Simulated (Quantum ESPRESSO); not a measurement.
## Magnetic state of CrSe2 from several starts

Does CrSe2 prefer parallel or opposed moments?

Main program and level: Quantum ESPRESSO 7.5; PBEsol with U = 3.5 eV on Cr d (ortho-atomic projectors); plane waves with GBRV 1.5 PBEsol potentials, no spin-orbit coupling.

## Step 1: Starting point

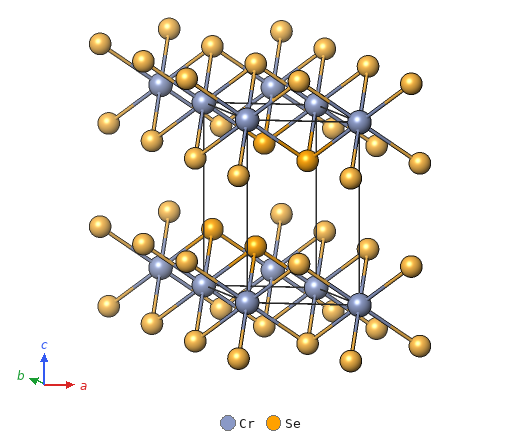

Start, viewed slightly off an axis; chromium light blue, selenium orange. 1×2×1 cells are drawn. Some periodic images of atoms are drawn too.

The cell comes from Materials Project 2023-11-01, a database of computed structures, and need not be the stable phase.

## Step 2: Run 1, typed as ferro +

The signs are those of the starting moments on the seeded atoms, the atoms that are given a moment.

File pw.in:

```
&CONTROL
  calculation = 'scf'
  prefix = 'pwscf'
  outdir = './tmp'
  pseudo_dir = './pseudo'
  disk_io = 'nowf'
/
&SYSTEM
  ibrav = 0
  celldm(1) = 8
  nat = 3
  ntyp = 2
  ecutwfc = 40
  ecutrho = 280
  nbnd = 22
  occupations = 'smearing'
  smearing = 'fd'
  degauss = 0.00367493
  nspin = 2
  starting_magnetization(1) = 0.2143
  starting_magnetization(2) = 0
/
&ELECTRONS
  conv_thr = 6d-09
  electron_maxstep = 150
  mixing_beta = 0.3
/
ATOMIC_SPECIES
Cr     51.9961 cr_pbesol_v1.5.uspp.F.UPF
Se     78.9710 se_pbesol_v1.uspp.F.UPF
CELL_PARAMETERS alat
   0.8333847648077    0.0000000000000    0.0000000000000
  -0.4166923824039    0.7217323774408    0.0000000000000
   0.0000000000000    0.0000000000000    1.3636799600999
ATOMIC_POSITIONS crystal
Cr      0.0000000000    0.0000000000    0.0000000000
Se      0.6666666700    0.3333333300    0.7528510100
Se      0.3333333300    0.6666666700    0.2471489900
K_POINTS automatic
6 6 6 0 0 0
HUBBARD {ortho-atomic}
U Cr-3d 3.5000
```

Run with:

```console
$ OMP_NUM_THREADS=1 mpirun -n 4 pw.x -nk 4 -in pw.in > pw.out
```

Log:

```text
Program PWSCF v.7.5 starts

     Message from routine setup:
     using ibrav=0 with symmetry is DISCOURAGED, use correct ibrav instead

     K-points division:     npool     =       4
     Subspace diagonalization in iterative solution of the eigenvalue problem:

     G-vector sticks info
     --------------------
     sticks:   dense  smooth     PW     G-vecs:    dense   smooth      PW
     Sum         847     499    151                33233    14401    2491

     Using Slab Decomposition

     bravais-lattice index     =            0
     lattice parameter (alat)  =       8.0000  a.u.
     unit-cell volume          =     419.9564 (a.u.)^3
     number of atoms/cell      =            3
     number of atomic types    =            2
     number of electrons       =        26.00
     number of Kohn-Sham states=           22
     kinetic-energy cutoff     =      40.0000  Ry
     charge density cutoff     =     280.0000  Ry
     scf convergence threshold =      6.0E-09
     mixing beta               =       0.3000
     number of iterations used =            8  plain     mixing
     Exchange-correlation= SLA  PW   PSX  PSC
                           (   1   4  10   8   0   0   0)
     Hubbard projectors: ortho-atomic
     Hubbard parameters of DFT+U (Dudarev formulation) in eV:
     U(Cr-3d) =  3.5000

     Internal variables: lda_plus_u =T, lda_plus_u_kind = 0

     Internal variables: orbital_resolved =F, hub_pot_fix =F, apply_U = F

     celldm(1)=   8.000000  celldm(2)=   0.000000  celldm(3)=   0.000000
     celldm(4)=   0.000000  celldm(5)=   0.000000  celldm(6)=   0.000000

     crystal axes: (cart. coord. in units of alat)
               a(1) = (   0.833385   0.000000   0.000000 )
               a(2) = (  -0.416692   0.721732   0.000000 )
               a(3) = (   0.000000   0.000000   1.363680 )

     reciprocal axes: (cart. coord. in units 2 pi/alat)
               b(1) = (  1.199926  0.692778 -0.000000 )
               b(2) = (  0.000000  1.385555  0.000000 )
               b(3) = (  0.000000 -0.000000  0.733310 )

     PseudoPot. # 1 for Cr read from file:
     cr_pbesol_v1.5.uspp.F.UPF
     Pseudo is Ultrasoft + core correction, Zval = 14.0
     Generated by new atomic code, or converted to UPF format
     Using radial grid of  857 points,  6 beta functions with:
                l(1) =   0
                l(2) =   0
                l(3) =   1
                l(4) =   1
                l(5) =   2
                l(6) =   2
     Q(r) pseudized with  8 coefficients,  rinner =    0.950   0.950   0.950
                                                       0.950   0.950

     PseudoPot. # 2 for Se read from file:
     se_pbesol_v1.uspp.F.UPF
     Pseudo is Ultrasoft + core correction, Zval =  6.0
     Generated by new atomic code, or converted to UPF format
     Using radial grid of  877 points,  6 beta functions with:
                l(1) =   0
                l(2) =   0
                l(3) =   1
                l(4) =   1
                l(5) =   2
                l(6) =   2
     Q(r) pseudized with  8 coefficients,  rinner =    1.300   1.300   1.300
                                                       1.300   1.300

     atomic species   valence    mass     pseudopotential
     Cr               14.00    51.99610     Cr( 1.00)
     Se                6.00    78.97100     Se( 1.00)

     Starting magnetic structure
     atomic species   magnetization
     Cr              0.214
     Se              0.000

     12 Sym. Ops., with inversion, found

   Cartesian axes

     site n.     atom                  positions (alat units)
         1        Cr     tau(   1) = (   0.0000000   0.0000000   0.0000000  )
         2        Se     tau(   2) = (   0.4166924   0.2405775   1.0266478  )
         3        Se     tau(   3) = (  -0.0000000   0.4811549   0.3370321  )

     number of k points=    34  Fermi-Dirac smearing, width (Ry)=  0.0037
                       cart. coord. in units 2pi/alat
        k(    1) = (   0.0000000   0.0000000   0.0000000), wk =   0.0046296
        k(    2) = (   0.0000000   0.0000000   0.1222183), wk =   0.0092593
        k(    3) = (   0.0000000   0.0000000   0.2444366), wk =   0.0092593
        k(    4) = (   0.0000000   0.0000000  -0.3666549), wk =   0.0046296
        k(    5) = (   0.0000000   0.2309259   0.0000000), wk =   0.0277778
        [... 29 further k-points ...]

     Dense  grid:    33233 G-vectors     FFT dimensions: (  36,  36,  60)

     Smooth grid:    14401 G-vectors     FFT dimensions: (  27,  27,  45)

     Check: negative core charge=   -0.000002
     Generating pointlists ...
     new r_m :   0.2423 (alat units)  1.9386 (a.u.) for type    1
     new r_m :   0.2423 (alat units)  1.9386 (a.u.) for type    2

     Initial potential from superposition of free atoms

     starting charge      24.9999, renormalised to      26.0000

     negative rho (up, down):  9.869E-04 6.358E-04

     STARTING HUBBARD OCCUPATIONS:

     =================== HUBBARD OCCUPATIONS ===================
     ------------------------ ATOM    1 ------------------------
     Tr[ns(  1)] (up, down, total) =   3.40000  0.00000  3.40000
     Atomic magnetic moment for atom   1 =   3.40000
     [... lines left out ...]
     Number of occupied Hubbard levels =    3.4000

     Atomic wfc used for Hubbard projectors are orthogonalized

     Starting wfcs are   18 randomized atomic wfcs +    4 random wfcs

     Self-consistent Calculation

     iteration #  1     ecut=    40.00 Ry     beta= 0.30
     Davidson diagonalization with overlap
     ethr =  1.00E-02,  avg # of iterations =  5.2

     =================== HUBBARD OCCUPATIONS ===================
     ------------------------ ATOM    1 ------------------------
     Tr[ns(  1)] (up, down, total) =   3.17782  0.48169  3.65950
     Atomic magnetic moment for atom   1 =   2.69613
     [... lines left out ...]
     Number of occupied Hubbard levels =    3.6595

     negative rho (up, down):  7.606E-04 1.055E-03

     total energy              =    -261.68886322 Ry
     estimated scf accuracy    <       0.74986769 Ry

     total magnetization       =     2.08 Bohr mag/cell
     absolute magnetization    =     3.18 Bohr mag/cell

     iteration #  2     ecut=    40.00 Ry     beta= 0.30
     Davidson diagonalization with overlap
     ethr =  2.88E-03,  avg # of iterations =  1.9

     negative rho (up, down):  5.115E-04 1.141E-03

     total energy              =    -261.79401599 Ry
     estimated scf accuracy    <       1.12122904 Ry

     total magnetization       =     2.93 Bohr mag/cell
     absolute magnetization    =     3.75 Bohr mag/cell

     iteration #  3     ecut=    40.00 Ry     beta= 0.30
     Davidson diagonalization with overlap
     ethr =  2.88E-03,  avg # of iterations =  1.0

     negative rho (up, down):  1.367E-04 1.449E-03

     total energy              =    -261.90962794 Ry
     estimated scf accuracy    <       0.03248691 Ry

     total magnetization       =     2.62 Bohr mag/cell
     absolute magnetization    =     3.68 Bohr mag/cell

     [... further iterations left out ...]

     iteration # 10     ecut=    40.00 Ry     beta= 0.30
     Davidson diagonalization with overlap
     ethr =  4.05E-09,  avg # of iterations =  3.0

     negative rho (up, down):  0.000E+00 3.192E-03

     total energy              =    -261.92403454 Ry
     estimated scf accuracy    <       0.00000034 Ry

     total magnetization       =     2.67 Bohr mag/cell
     absolute magnetization    =     3.97 Bohr mag/cell

     iteration # 11     ecut=    40.00 Ry     beta= 0.30
     Davidson diagonalization with overlap
     ethr =  1.32E-09,  avg # of iterations =  2.3

     negative rho (up, down):  0.000E+00 3.192E-03

     total energy              =    -261.92403517 Ry
     estimated scf accuracy    <       0.00000003 Ry

     total magnetization       =     2.66 Bohr mag/cell
     absolute magnetization    =     3.98 Bohr mag/cell

     iteration # 12     ecut=    40.00 Ry     beta= 0.30
     Davidson diagonalization with overlap
     ethr =  1.13E-10,  avg # of iterations =  4.0

     negative rho (up, down):  0.000E+00 3.195E-03

     total energy              =    -261.92403524 Ry
     estimated scf accuracy    <       0.00000003 Ry

     total magnetization       =     2.66 Bohr mag/cell
     absolute magnetization    =     3.98 Bohr mag/cell

     iteration # 13     ecut=    40.00 Ry     beta= 0.30
     Davidson diagonalization with overlap
     ethr =  1.13E-10,  avg # of iterations =  1.8

     negative rho (up, down):  0.000E+00 3.195E-03

     Magnetic moment per site  (integrated on atomic sphere of radius R)
     atom   1 (R=0.242)  charge= 12.1105  magn=  2.9999
     atom   2 (R=0.242)  charge=  3.6730  magn= -0.2281
     atom   3 (R=0.242)  charge=  3.6730  magn= -0.2281

     End of self-consistent calculation

     =================== HUBBARD OCCUPATIONS ===================
     ------------------------ ATOM    1 ------------------------
     Tr[ns(  1)] (up, down, total) =   3.93825  0.57559  4.51384
     Atomic magnetic moment for atom   1 =   3.36267
     [... lines left out ...]
     Number of occupied Hubbard levels =    4.5138

     [... lines left out ...]
     the Fermi energy is     7.3658 ev

!    total energy              =    -261.92403529 Ry
     estimated scf accuracy    <          1.3E-09 Ry
     smearing contrib. (-TS)   =      -0.00096176 Ry
     internal energy E=F+TS    =    -261.92307353 Ry

     The total energy is F=E-TS. E is the sum of the following terms:
     one-electron contribution =    -141.70166178 Ry
     hartree contribution      =      80.32968878 Ry
     xc contribution           =     -81.18553575 Ry
     ewald contribution        =    -119.50823391 Ry
     Hubbard energy            =       0.14266913 Ry

     total magnetization       =     2.66 Bohr mag/cell
     absolute magnetization    =     3.98 Bohr mag/cell

     convergence has been achieved in  13 iterations

=------------------------------------------------------------------------------=
   JOB DONE.
=------------------------------------------------------------------------------=
```

Wall time 19 s (4 MPI ranks of Arm Neoverse V1, shared host); peak memory 0.41 GiB; 75 s of CPU time.

Spin moment in the atom's sphere by atom:

| atom | spin moment in the atom's sphere (μB) |
| --- | --- |
| Cr1 | 3.00 |
| Se2 | -0.23 |
| Se3 | -0.23 |

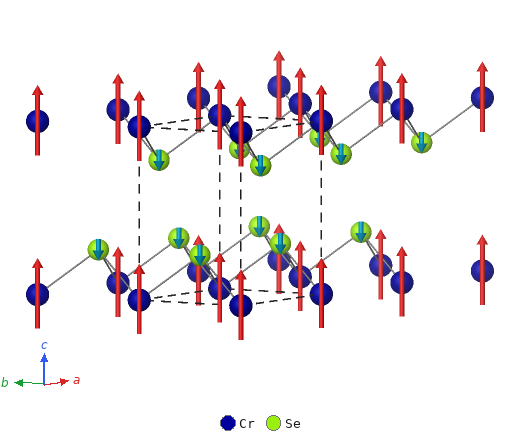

Spin moment in the atom's sphere as arrows, the longest 3.00 μB. Up and down stand for the sign. Arrows give size and sign along the axis of quantisation, drawn up and down the page. Each arrow also spans its atom, so small moments look longer than they are. The two directions have two colours. Bonds to atoms that aren't drawn are left out. 3×2×1 cells are drawn. Some periodic images of atoms are drawn too.

Read from the output:

```yaml
smearing_term_ts: 0.01309 eV
magnetization: 2.665 μB
absolute_magnetization: 3.976 μB
final_state: ferromagnetic
```

[end of part 1 of 3]

[Logs and program files are shortened in this print: banners, set-up blocks, solver, clock and traceback lines can be left out without a mark of their own.]

[Logs are printed without paths, hosts, clocks, repeated set-up lines and the standing remarks that a program may print on its own settings, such as how far it seeks lower states.]

[Hosts, paths, dates, database ids (printed as entryN), source tags and the programs' standing remarks are cut or masked in the printed files.]

[Where a cell is said to come from a database of computed structures, the database is the Materials Project.]
